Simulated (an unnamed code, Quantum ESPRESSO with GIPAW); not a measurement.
# Assigning the 19F lines of KRb2InF6

The values are calculated: DFT, PBEsol, plane-wave PAW (pslibrary 1.0.0 recipes), scalar-relativistic, GIPAW shieldings (Quantum ESPRESSO with GIPAW, a patched development version). To turn shieldings into shifts, lines fitted to measured solids are used. 19F: δ = (90.6 − σ) / 1.258, zero at CFCl3, fitted to 14 measured values, from BaF2, BaLiF3, CdF2, InF3, K3YF6, KF, LiF, MgF2 and NaF and others, with a scatter of 7.1 ppm r.m.s. (CaF2, LaF3 and ScF3 fall off this line, as semilocal functionals put their cations' empty d or f shells too low, and are left out), on σ without the shape term. Kinds of site that fitted badly were split off after the misses were seen, so the scatter is that of the points kept. Spans are on the shift scale.

```xyz
10
Lattice="-3.2105 3.2105 4.5503 3.2105 -3.2105 4.5503 3.2105 3.2105 -4.5503" Properties=species:S:1:pos:R:3 pbc="T T T"
In    0.0000    0.0000    0.0000
Rb    3.2105    0.0000    2.2752
Rb    0.0000    3.2105    2.2752
K     0.0000    0.0000    4.5503
F     0.0000    0.0000    7.0227
F     0.0000    0.0000    2.0779
F     1.8253    1.0316    0.0000
F     1.0316    4.5957    0.0000
F     1.3852    2.1789    4.5503
F     2.1789   -1.3852    4.5503
```

The cell is an entry of the Crystallography Open Database; it need not be the form that is stable at ambient conditions. The coordinates shown are those after relaxation (atoms relaxed).

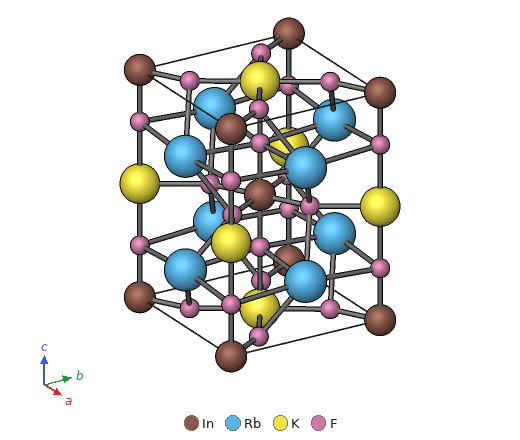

The structure (indium brown, rubidium blue, potassium yellow, fluorine pink). Some periodic images of atoms are drawn too.

The F sites:

```tsv
site	atom no.	atoms in cell	site symmetry	surroundings	bonds (Å)
F(1)	5	2	4	bound to InKRb4	2.08 to 3.22
F(2)	7	4	m	bound to InKRb4	2.10 to 3.64
```

The lines to be assigned:

```tsv
line	δ_iso (ppm)	relative area	span (ppm)	skew
A	-157.6	2	61.8	0.71
B	-166.6	1	80.9	1.00
```

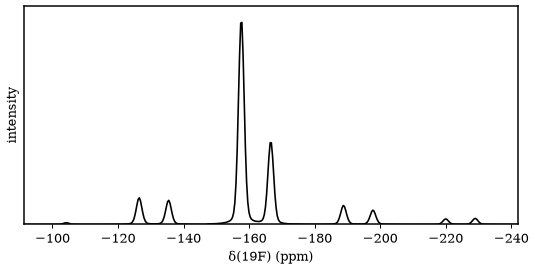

Simulated spectrum: 19F MAS at 25 kHz, 20 T (801.6 MHz), lines broadened by 2 ppm; rigid lattice, with dipolar and J couplings left out. Lines over 1.5 % of the strongest (ppm: area): -126.4: 0.13, -135.4: 0.12, -157.6: 1.00, -166.6: 0.40, -188.8: 0.09, -197.8: 0.07, -220.0: 0.03, -229.0: 0.03.

**Question.** Which site gives which line?

The calculated assignment is A is F(2) (bound to InKRb4); B is F(1) (bound to InKRb4). The areas settle A and B, whose multiplicities are unique. F(1) lies on an axis of order three or more, which demands an axial or isotropic tensor.

Measured cost of this study's runs, whether or not they are used above (PBEsol, KRb2InF6, 10 atoms, k-mesh 4×4×4, cutoff 55 Ry), all on 4 MPI ranks of Arm Neoverse V2, shared host:

| program | run | wall time |
| --- | --- | --- |
| Quantum ESPRESSO's pw.x | SCF | 51 s |
| Quantum ESPRESSO's gipaw.x | NMR shieldings | 10 min |

Each time is that of one step. Some steps read the files of earlier runs, which need not all be listed here.

[Banner, clock, file and message-heading lines were taken out of the pw.x and gipaw.x logs.]

[Logs are printed without paths, hosts, clocks, repeated set-up lines and the standing remarks that a program may print on its own settings, such as how far it seeks lower states.]

[Hosts, paths, dates, database ids (printed as entryN), source tags and the programs' standing remarks are cut or masked in the printed files.]

[This study's Quantum ESPRESSO runs used a patched development version (8.0dev).]
